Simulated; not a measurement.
# VO: which moments are parallel?

VO in the trigonal space group R3̄m. Collinear spins, LDA+U. Red arrows stand for moments up, blue ones for moments down; the arrows' direction in space is only a way to draw them. Other atoms are drawn small. Thin lines mark a cell that repeats in the calculation.

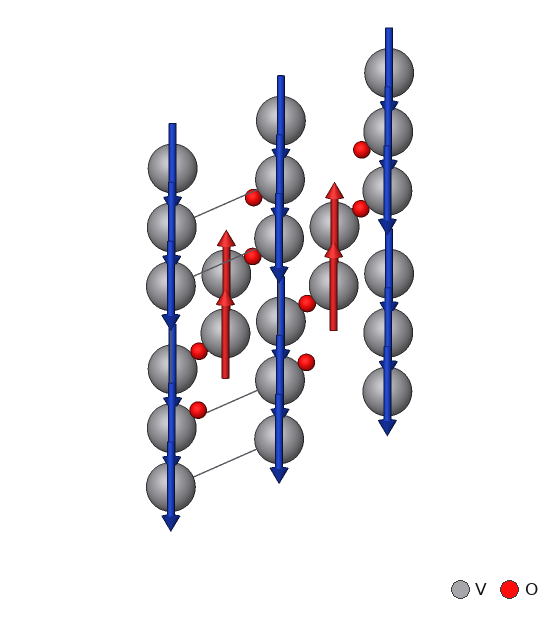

The V atoms carry 2.20 μB each, as the program attributes them to the atoms. Counted once each, as many moments point up as down, so the order is antiferromagnetic; the picture shows some atoms more than once. Seen from any one V atom, all six V at 3.02 Å are antiparallel; all six V at 3.20 Å are parallel; all six V at 4.40 Å are antiparallel. One run doesn't tell whether another order has a lower energy.

Measured cost: 15 s on 2 threads of Arm Neoverse V2, shared host (SCF, LDA+U, spin-polarised, VO, 4 atoms, k-mesh 12×12×12, cutoff 420 eV).
